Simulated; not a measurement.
**BSiH3F2: geometry relaxation**

BSiH3F2, computed with RKS PBE0-D4/def2-TZVP.

Figures and captions count atoms from 1; the log counts them from 0 in places.

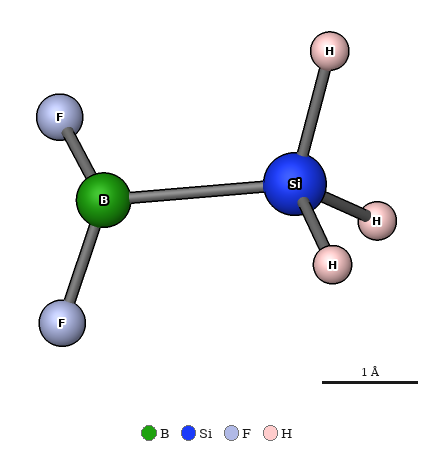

Figure 1. The input geometry (ball-and-stick view, seen at a tilt). Bond lengths as drawn: B–F 1.38 Å, B–Si 2.06 Å and H–Si 1.49 to 1.50 Å.

Input:
```yaml
crystal:
  periodic: [false, false, false]
  atoms:
    - {symbol: B, position_ang: [-0.627400, -0.411326, -0.295364]}
    - {symbol: Si, position_ang: [1.148768, -0.968632, 0.590645]}
    - {symbol: F, position_ang: [-0.746274, -0.779410, -1.622585]}
    - {symbol: F, position_ang: [-1.756636, -0.719940, 0.439959]}
    - {symbol: H, position_ang: [2.330007, -0.451679, -0.170949]}
    - {symbol: H, position_ang: [1.282513, -0.392917, 1.966571]}
    - {symbol: H, position_ang: [1.306610, -2.443981, 0.708504]}
basis:
  gaussian: {orbitals: def2-TZVP}
hamiltonian: {xc: pbe0, dispersion: d4}
relax: {f_tol: 0.005, max_steps: 200}
```

Launch command:
```bash
dft run in.yaml --threads 8 --pin off --events-out ev --progress --plain --max-ram 19148MiB
```

Output:
```
Functional definition: PBE0
  name "PBE0"
  cite "Adamo & Barone, J. Chem. Phys. 110, 6158 (1999) doi:10.1063/1.478522"
  cite "Perdew, Burke & Ernzerhof, Phys. Rev. Lett. 77, 3865 (1996) doi:10.1103/PhysRevLett.77.3865"
  parent pbe
  parameter a = 0.25
  parameter kappa = 0.804
  parameter beta = 0.06672455060314922
  exchange = (1 - a)*pbe_x(kappa = kappa, mu = beta*pi^2/3) + a*exact_x
  correlation = pbe_c(beta = beta)
881 factors; their error is unknown
mean field evaluation 1: about -14029.8547 eV, gradient 3.7e1 eV
mean field evaluation 2: about -14027.2481 eV, gradient 5.9e1 eV
mean field evaluation 4: about -14031.8780 eV, gradient 8.4e-1 eV
mean field evaluation 8: about -14031.9350 eV, gradient 1.7e-1 eV
mean field evaluation 16: about -14031.9350 eV, gradient 2.5e-5 eV
mean field -14031.93504550 eV, -515.6641017350 hartree, gradient 2.5e-5 eV, S^2 0.000000; 0 other end points of the search recorded, 0 dependent functions left out
the calculation of the forces begins
reference -14031.93507708 eV, -515.6641028955 hartree; 20, 20 occupied and 128, 128 virtual orbitals, 881 factors
relax step   1: F+E_penalty+E_count = -14032.02361979 eV  Δ(F+E_penalty+E_count) = +0.000e0 eV  max|allowed force component| = 4.101e0 eV/Å  Δτ_max = 0.0000 Å  (25 SCF iters, accepted)
these checks for a lower state are left out or cut short: starts, cluster_reference, orbital_swaps, neighbouring_geometries, increment
881 factors; their error is unknown
mean field -14032.49680779 eV, -515.6847461183 hartree, gradient 1.5e-5 eV, S^2 0.000000; 0 other end points of the search recorded, 0 dependent functions left out
the calculation of the forces begins
reference -14032.49683966 eV, -515.6847472894 hartree; 20, 20 occupied and 128, 128 virtual orbitals, 881 factors
relax step   2: F+E_penalty+E_count = -14032.58458895 eV  Δ(F+E_penalty+E_count) = -5.610e-1 eV  max|allowed force component| = 2.227e0 eV/Å  Δτ_max = 0.1949 Å  (32 SCF iters, accepted)
these checks for a lower state are left out or cut short: starts, cluster_reference, orbital_swaps, neighbouring_geometries, increment
881 factors; their error is unknown
mean field -14032.59671663 eV, -515.6884177005 hartree, gradient 2.1e-5 eV, S^2 0.000000; 0 other end points of the search recorded, 0 dependent functions left out
the calculation of the forces begins
reference -14032.59674865 eV, -515.6884188771 hartree; 20, 20 occupied and 128, 128 virtual orbitals, 881 factors
relax step   3: F+E_penalty+E_count = -14032.68483164 eV  Δ(F+E_penalty+E_count) = -1.002e-1 eV  max|allowed force component| = 1.534e0 eV/Å  Δτ_max = 0.0411 Å  (28 SCF iters, accepted)
these checks for a lower state are left out or cut short: starts, cluster_reference, orbital_swaps, neighbouring_geometries, increment
881 factors; their error is unknown
mean field evaluation 32: about -14032.4827 eV, gradient 7.5e0 eV
mean field -14032.68684900 eV, -515.6917300039 hartree, gradient 2.4e-5 eV, S^2 0.000000; 0 other end points of the search recorded, 0 dependent functions left out
the calculation of the forces begins
reference -14032.68688122 eV, -515.6917311881 hartree; 20, 20 occupied and 128, 128 virtual orbitals, 881 factors
relax step   4: F+E_penalty+E_count = -14032.77509654 eV  Δ(F+E_penalty+E_count) = -9.026e-2 eV  max|allowed force component| = 1.502e-1 eV/Å  Δτ_max = 0.0642 Å  (27 SCF iters, accepted)
these checks for a lower state are left out or cut short: starts, cluster_reference, orbital_swaps, neighbouring_geometries, increment
881 factors; their error is unknown
mean field -14032.69173645 eV, -515.6919096143 hartree, gradient 1.6e-5 eV, S^2 0.000000; 0 other end points of the search recorded, 0 dependent functions left out
the calculation of the forces begins
reference -14032.69176870 eV, -515.6919107998 hartree; 20, 20 occupied and 128, 128 virtual orbitals, 881 factors
relax step   5: F+E_penalty+E_count = -14032.78005023 eV  Δ(F+E_penalty+E_count) = -4.954e-3 eV  max|allowed force component| = 9.750e-2 eV/Å  Δτ_max = 0.0326 Å  (27 SCF iters, accepted)
these checks for a lower state are left out or cut short: starts, cluster_reference, orbital_swaps, neighbouring_geometries, increment
881 factors; their error is unknown
mean field -14032.68509641 eV, -515.6916655976 hartree, gradient 1.2e-5 eV, S^2 0.000000; 0 other end points of the search recorded, 0 dependent functions left out
the calculation of the forces begins
reference -14032.68512871 eV, -515.6916667846 hartree; 20, 20 occupied and 128, 128 virtual orbitals, 881 factors
relax step   6: F+E_penalty+E_count = -14032.77332550 eV  Δ(F+E_penalty+E_count) = +6.725e-3 eV  max|allowed force component| = 3.100e-1 eV/Å  Δτ_max = 0.0457 Å  (26 SCF iters, rejected (line search))
these checks for a lower state are left out or cut short: starts, cluster_reference, orbital_swaps, neighbouring_geometries, increment
881 factors; their error is unknown
mean field -14032.69314334 eV, -515.6919613167 hartree, gradient 1.1e-5 eV, S^2 0.000000; 0 other end points of the search recorded, 0 dependent functions left out
the calculation of the forces begins
reference -14032.69317563 eV, -515.6919625035 hartree; 20, 20 occupied and 128, 128 virtual orbitals, 881 factors
relax step   7: F+E_penalty+E_count = -14032.78141889 eV  Δ(F+E_penalty+E_count) = -1.369e-3 eV  max|allowed force component| = 4.147e-2 eV/Å  Δτ_max = 0.0228 Å  (28 SCF iters, accepted)
these checks for a lower state are left out or cut short: starts, cluster_reference, orbital_swaps, neighbouring_geometries, increment
881 factors; their error is unknown
mean field evaluation 64: about -14032.6933 eV, gradient 1.2e-3 eV
mean field -14032.69332749 eV, -515.6919680841 hartree, gradient 1.1e-5 eV, S^2 0.000000; 0 other end points of the search recorded, 0 dependent functions left out
the calculation of the forces begins
reference -14032.69335977 eV, -515.6919692705 hartree; 20, 20 occupied and 128, 128 virtual orbitals, 881 factors
relax step   8: F+E_penalty+E_count = -14032.78159791 eV  Δ(F+E_penalty+E_count) = -1.790e-4 eV  max|allowed force component| = 2.040e-2 eV/Å  Δτ_max = 0.0072 Å  (29 SCF iters, accepted)
these checks for a lower state are left out or cut short: starts, cluster_reference, orbital_swaps, neighbouring_geometries, increment
881 factors; their error is unknown
mean field -14032.69333715 eV, -515.6919684392 hartree, gradient 2.3e-5 eV, S^2 0.000000; 0 other end points of the search recorded, 0 dependent functions left out
the calculation of the forces begins
reference -14032.69336944 eV, -515.6919696257 hartree; 20, 20 occupied and 128, 128 virtual orbitals, 881 factors
relax step   9: F+E_penalty+E_count = -14032.78161122 eV  Δ(F+E_penalty+E_count) = -1.330e-5 eV  max|allowed force component| = 4.807e-4 eV/Å  Δτ_max = 0.0008 Å  (20 SCF iters, accepted)
```

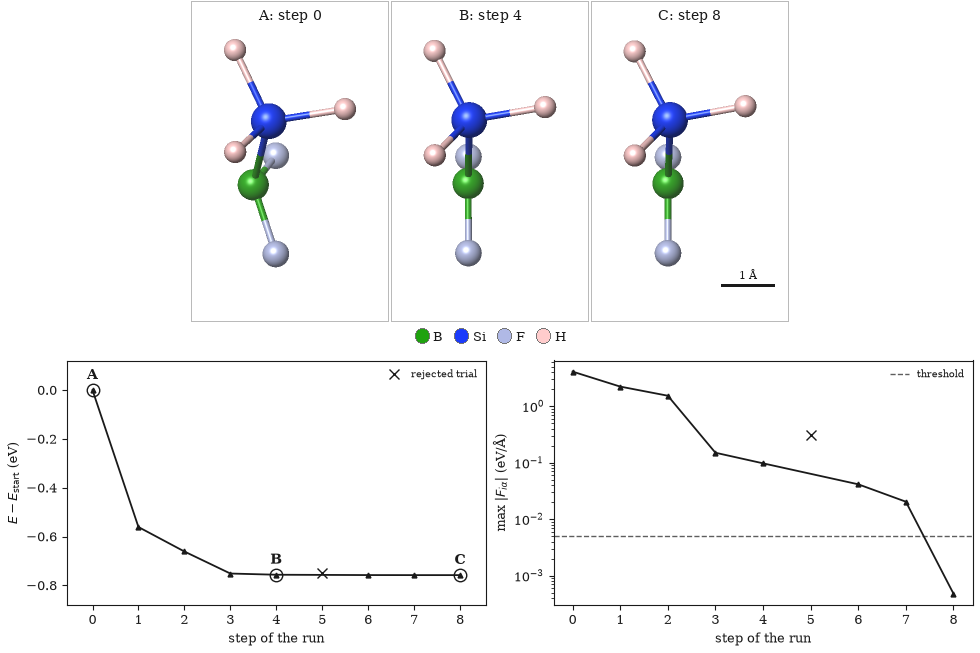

Figure 2. Frames of the relaxation (ball-and-stick view, seen at an oblique angle) above the curves, on which the letters mark them (the first geometry is step 0 here and step 1 in the log).

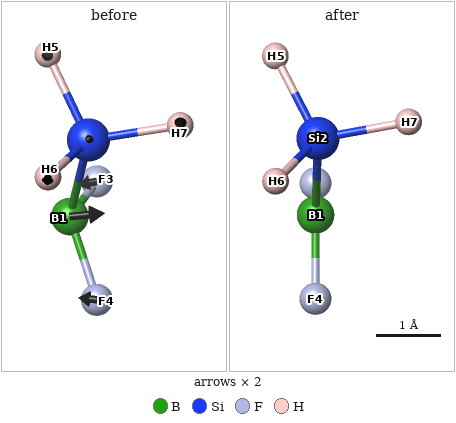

Figure 3. Before (left) and after (right) the relaxation, at one scale (ball-and-stick view, seen at an oblique angle). The black arrows give the displacements, magnified 2 times. The energy falls by 0.758 eV in 8 geometry steps. The largest force component goes from 4.1 to 0.00048 eV/Å. The line search rejected the trial step at point 5 (counted from 0) and went back. The largest move after the best rigid fit is that of B1, 0.28 Å. By element the largest moves are B 0.28 Å, F 0.15 Å, H 0.09 Å, Si 0.05 Å. Distances before and after: B1–F3 1.382 → 1.319 Å, B1–Si2 2.062 → 2.035 Å, Si2–H5 1.498 → 1.485 Å. Among the angles that change: Si2–B1–F3 114.5° → 121.9°, B1–Si2–H7 113.2° → 108.2°, H5–Si2–H6 105.3° → 109.9°. (Atoms are counted from 1 in the order of the input.)

```
881 factors; their error is unknown
mean field -14032.69333715 eV, -515.6919684392 hartree, gradient 2.3e-5 eV, S^2 0.000000; 1 other end points of the search recorded, 0 dependent functions left out
the calculation of the forces begins
reference -14032.69336944 eV, -515.6919696257 hartree; 20, 20 occupied and 128, 128 virtual orbitals, 881 factors
Total energy: -14032.78164350 eV, -515.6952136377 hartree
Atom 0 at    -0.622644    -0.690313    -0.284980 Å, force     0.000022    -0.000061    -0.000016 eV/Å
Atom 1 at     1.179874    -0.999360     0.606776 Å, force    -0.000414    -0.000117    -0.000192 eV/Å
Atom 2 at    -0.748842    -0.625419    -1.596753 Å, force    -0.000246     0.000038     0.000481 eV/Å
Atom 3 at    -1.734288    -0.567107     0.414977 Å, force     0.000241     0.000010    -0.000469 eV/Å
Atom 4 at     2.274092    -0.439440    -0.226641 Å, force     0.000242    -0.000007    -0.000124 eV/Å
Atom 5 at     1.204683    -0.379608     1.956100 Å, force     0.000046     0.000003     0.000270 eV/Å
Atom 6 at     1.384713    -2.466639     0.747303 Å, force     0.000108     0.000133     0.000050 eV/Å
Dipole moment:     0.172825    -0.021357     0.085301 e Å
```

Trajectory as extended XYZ (Å, eV, eV/Å), 9 frames, from step=1 to step=9:
```
7
Properties=species:S:1:pos:R:3:forces:R:3 step=1 energy=-14032.02362
B    -0.6274   -0.4113   -0.2954   -1.5843  -4.1013  -0.6578
Si    1.1488   -0.9686    0.5906    0.7344   1.2832   0.3226
F    -0.7463   -0.7794   -1.6226    0.0342   1.5584   1.8991
F    -1.7566   -0.7199    0.4400    1.5559   1.4688  -1.2074
H     2.3300   -0.4517   -0.1709   -0.2004  -0.1133  -0.0170
H     1.2825   -0.3929    1.9666   -0.1393  -0.1164  -0.1427
H     1.3066   -2.4440    0.7085   -0.4005   0.0205  -0.1968
7
Properties=species:S:1:pos:R:3:forces:R:3 step=2 energy=-14032.58459
B    -0.6032   -0.6039   -0.2780   -2.2268  -1.1159  -1.0587
Si    1.1971   -0.9408    0.6135    0.0095   0.0652   0.0029
F    -0.7783   -0.7124   -1.6366    0.4430   0.4895   2.0736
F    -1.7858   -0.6531    0.4201    1.9201   0.4025  -0.9416
H     2.3430   -0.4439   -0.1844   -0.0342   0.0341  -0.0745
H     1.2800   -0.3842    1.9847   -0.0790   0.0367   0.0169
H     1.2849   -2.4296    0.6975   -0.0328   0.0879  -0.0185
7
Properties=species:S:1:pos:R:3:forces:R:3 step=3 energy=-14032.68483
B    -0.6003   -0.6287   -0.2758   -1.4712  -0.7274  -0.7000
Si    1.1972   -0.9569    0.6140   -0.1320   0.0872  -0.0671
F    -0.7497   -0.6912   -1.6227    0.1735   0.3167   1.5340
F    -1.7568   -0.6320    0.4332    1.3249   0.2490  -0.8161
H     2.3120   -0.4393   -0.2110    0.0554   0.0245  -0.0213
H     1.2402   -0.3791    1.9762    0.0178   0.0266   0.0557
H     1.2951   -2.4407    0.7028    0.0315   0.0233   0.0148
7
Properties=species:S:1:pos:R:3:forces:R:3 step=4 energy=-14032.77510
B    -0.6238   -0.6876   -0.2856   -0.0612   0.0861  -0.0320
Si    1.1795   -0.9655    0.6056    0.1159  -0.1502   0.0610
F    -0.7536   -0.6499   -1.5989    0.0120   0.0014   0.0391
F    -1.7395   -0.5914    0.4136    0.0391  -0.0002  -0.0148
H     2.3073   -0.4445   -0.2138   -0.0928   0.0188   0.0077
H     1.2349   -0.3844    1.9746   -0.0501   0.0162  -0.0787
H     1.3328   -2.4446    0.7212    0.0371   0.0279   0.0176
7
Properties=species:S:1:pos:R:3:forces:R:3 step=5 energy=-14032.78005
B    -0.6221   -0.6929   -0.2846    0.0234   0.0788   0.0093
Si    1.1797   -0.9848    0.6063    0.0334  -0.0975   0.0191
F    -0.7446   -0.6351   -1.5973   -0.0453  -0.0093   0.0234
F    -1.7324   -0.5765    0.4191   -0.0093  -0.0115  -0.0497
H     2.2847   -0.4400   -0.2241   -0.0234   0.0082   0.0054
H     1.2132   -0.3801    1.9629   -0.0098   0.0075  -0.0220
H     1.3591   -2.4585    0.7345    0.0310   0.0237   0.0145
7
Properties=species:S:1:pos:R:3:forces:R:3 step=6 energy=-14032.77333 accepted=F
B    -0.6135   -0.6680   -0.2812   -0.2209  -0.3100  -0.0992
Si    1.1808   -1.0095    0.6075    0.0440   0.2028   0.0157
F    -0.7582   -0.6281   -1.5915    0.1505   0.0877  -0.0990
F    -1.7360   -0.5707    0.4044    0.0161   0.0956   0.1753
H     2.2675   -0.4404   -0.2292    0.0278  -0.0124   0.0105
H     1.1987   -0.3804    1.9524    0.0248  -0.0120   0.0160
H     1.3984   -2.4708    0.7543   -0.0423  -0.0517  -0.0194
7
Properties=species:S:1:pos:R:3:forces:R:3 step=7 energy=-14032.78142
B    -0.6239   -0.6908   -0.2856    0.0415   0.0146   0.0198
Si    1.1821   -0.9962    0.6078   -0.0414  -0.0177  -0.0198
F    -0.7496   -0.6278   -1.5976   -0.0053  -0.0032   0.0090
F    -1.7355   -0.5694    0.4150    0.0038  -0.0037  -0.0095
H     2.2782   -0.4388   -0.2258   -0.0097  -0.0041   0.0071
H     1.2079   -0.3789    1.9588   -0.0004  -0.0046  -0.0118
H     1.3783   -2.4661    0.7441    0.0116   0.0187   0.0052
7
Properties=species:S:1:pos:R:3:forces:R:3 step=8 energy=-14032.78160
B    -0.6221   -0.6898   -0.2847   -0.0204  -0.0041  -0.0099
Si    1.1796   -0.9992    0.6067    0.0101   0.0045   0.0048
F    -0.7492   -0.6256   -1.5965    0.0071   0.0014   0.0006
F    -1.7343   -0.5674    0.4146    0.0049   0.0016   0.0051
H     2.2742   -0.4398   -0.2268   -0.0004   0.0012   0.0004
H     1.2046   -0.3800    1.9562    0.0001   0.0012  -0.0006
H     1.3848   -2.4661    0.7474   -0.0014  -0.0057  -0.0005
7
Properties=species:S:1:pos:R:3:forces:R:3 step=9 energy=-14032.78161
B    -0.6226   -0.6903   -0.2850    0.0000  -0.0001   0.0000
Si    1.1799   -0.9994    0.6068   -0.0004  -0.0001  -0.0002
F    -0.7488   -0.6254   -1.5968   -0.0002   0.0000   0.0005
F    -1.7343   -0.5671    0.4150    0.0002   0.0000  -0.0005
H     2.2741   -0.4394   -0.2266    0.0002   0.0000  -0.0001
H     1.2047   -0.3796    1.9561    0.0000   0.0000   0.0003
H     1.3847   -2.4666    0.7473    0.0001   0.0001   0.0001
```

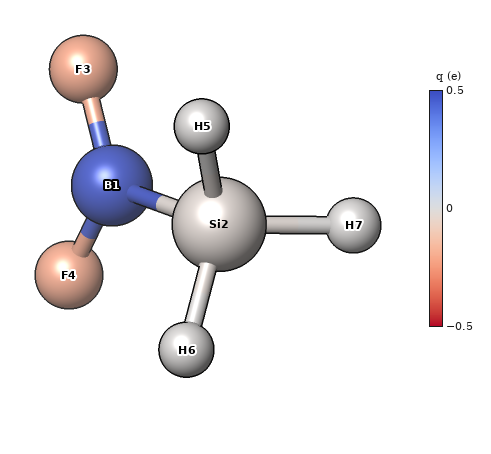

Figure 4. Mulliken charges, as the colour of each atom (ball-and-stick view, seen at a tilt; atoms are numbered from 1 in the order of the input; Mulliken charges depend strongly on the basis). By element: B +0.48, Si −0.02, F −0.22 and H −0.01 e.

Key numbers:

| quantity | value |
| --- | --- |
| outcome | converged |
| total energy | −14032.7816 eV |
| mean-field energy | −14032.6934 eV |
| dispersion energy | −0.0883 eV |
| SCF solution under orbital rotations | stable |
| largest force (length of the vector) at the end | 0.001 eV/Å |
| dipole moment | 0.93 D |
| hardware | 8 threads of Intel Xeon, 31 GiB of memory available, shared host |
| wall time | 6 s (CPU time 33 s) |
| peak memory | 0.5 GiB |
